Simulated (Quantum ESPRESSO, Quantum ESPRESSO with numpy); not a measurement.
# GaAs: pressure against V/V0, fitted and tested on a withheld row

System: GaAs, 1 Ga and 1 As in the cell, space group F-43m. Cell as run: a = 3.999, b = 3.999, c = 3.999 Å, angles 60.0, 60.0, 60.0°, 2 atoms. From the study “GaAs: band edges against volume”.

Method: DFT PBEsol, scalar-relativistic, plane waves, GBRV ultrasoft pseudopotentials (Quantum ESPRESSO 7.5). Settings shared by all rows: cutoff 45 Ry, 8×8×8 k-mesh. A parabola through the 5 volumes nearest rest with the conduction minimum at Γ gives dE_g/dlnV = -7.44 eV at V/V0 = 1, and the pressures give a bulk modulus of 71 GPa there, so the gap moves by 104 meV/GPa. Semilocal functionals usually give gaps that are too small, and light masses that are too light along with them. Spin–orbit coupling is left out, which can shift and split bands of the heavier elements.

Symmetry fixes shape and sites; hole masses are thermal values and scatter by a few per cent.

The table, with one value held back:

| V/V0 | pressure (GPa) |
| --- | --- |
| 0.88 | 12.20 |
| 0.91 | ? |
| 0.94 | 5.08 |
| 0.96 | 3.21 |
| 0.98 | 1.52 |
| 1 | 0.02 |
| 1.02 | -1.33 |
| 1.04 | -2.52 |
| 1.06 | -3.58 |

**Question.** What pressure should the row at V/V0 = 0.91 hold? Fit a suitable law to the other rows.

**Law.** The bulk modulus is B = −dP/d ln V, and it changes with volume, so the pressure is fitted as a parabola in u = ln(V/0.98). In symbols, P = c0 + c1 u + c2 u², with pressure in GPa.

**Fit.** Least squares on 8 rows gives c0 = 1.5105, c1 = -79.0809 and c2 = 186.47.

| V/V0 | u | computed | fit | computed − fit |
| --- | --- | --- | --- | --- |
| 0.88 | -0.10763 | 12.20 | 12.182 | 0.018 |
| 0.94 | -0.041673 | 5.08 | 5.130 | -0.050 |
| 0.96 | -0.020619 | 3.21 | 3.220 | -0.010 |
| 0.98 | 0 | 1.52 | 1.510 | 0.010 |
| 1 | 0.020203 | 0.02 | -0.011 | 0.031 |
| 1.02 | 0.040005 | -1.33 | -1.355 | 0.025 |
| 1.04 | 0.059423 | -2.52 | -2.530 | 0.010 |
| 1.06 | 0.078472 | -3.58 | -3.547 | -0.033 |

At V = 0.98, where u = 0, the slope gives B = −dP/d ln V = 79.1 GPa. The fit crosses zero pressure at u = 0.02, V = 0.9998.

**Prediction.** At V/V0 = 0.91, u = -0.074108, so the law predicts 8.395 GPa. The computed value is 8.34 GPa, 0.055 below the prediction (0.7 % of it). The row lies between fitted rows, so this is an interpolation. The miss is 2.1 times the rms residual of the fit, 0.027.

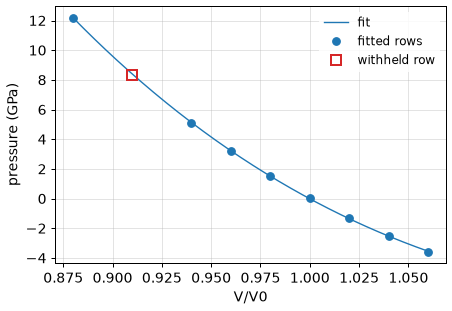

The rows, the fitted law and the withheld row.

Wall times in the study that this comes from, which may hold more runs than are used here (Quantum ESPRESSO's pw.x, PBEsol, GaAs, 2 atoms, cutoff 45 Ry), all on 4 MPI ranks of Intel Xeon at 2.70GHz, shared host:

| run | k-mesh | dense mesh | runs | wall time |
| --- | --- | --- | --- | --- |
| SCF | 6×6×6 | – | 1 | 8.2 s |
| cell relaxation | 8×8×8 | – | 1 | 42 s |
| SCF | 8×8×8 | – | 10 | 8.7 to 14 s each |
| states at fixed density | 14×14×14 | 14×14×14 | 6 | 14 to 21 s each |
| bands at fixed density | – | – | 24 | 4.8 to 42 s each |
| states at fixed density | 16×16×16 | 16×16×16 | 3 | 16 to 18 s each |

Each time is that of one step. Some steps read the files of earlier runs, which need not all be listed here.

[Hosts, paths, dates, database ids (printed as entryN), source tags and the programs' standing remarks are cut or masked in the printed files.]
